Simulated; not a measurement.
# AlAs: Seebeck coefficient, conductivity and power factor with electrons

AlAs (space group F4̄3m, No. 216); a = 5.661 Å, at 600 K. The bands were computed in the unnamed code with PBE on 16 × 16 × 16 k-points. The Boltzmann equation is solved for rigid bands with a constant relaxation time τ. The cell is the measured one.

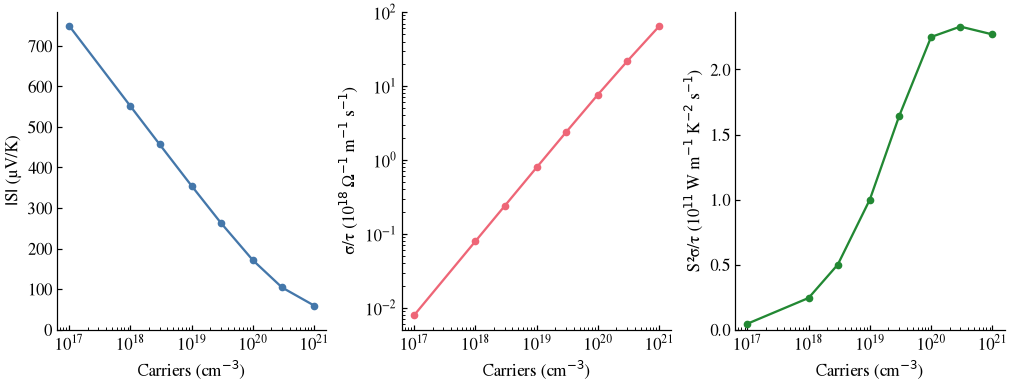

More electrons conduct better but lower |S|; S²σ weighs the two. Of the dopings shown, 3 × 10²⁰ cm⁻³ gives the largest S²σ/τ, 2.33 × 10¹¹ W m⁻¹ K⁻² s⁻¹, with |S| = 104 µV/K. To turn this into a power factor one needs τ, which these bands don't give: with τ = 10 fs it would be 23 µW cm⁻¹ K⁻². Dopants may not dissolve in such amounts. The runs have no spin–orbit coupling.

Measured cost of this study's runs, whether or not they are used above (unnamed code, PBE, AlAs, 2 atoms, cutoff 420 eV), all on 8 threads of Arm Neoverse V2, shared host:

| run | k-mesh | dense mesh | wall time |
| --- | --- | --- | --- |
| SCF | 6×6×6 | – | 0.29 s |
| SCF | 8×8×8 | – | 0.44 s |
| SCF, dense-mesh levels and bands, from a saved state | 8×8×8 | 16×16×16 | 1.2 s |
| SCF and states at listed k-points, from a saved state | 8×8×8 | – | 1.4 s |

Each time is that of one step. Some steps read the files of earlier runs, which need not all be listed here.
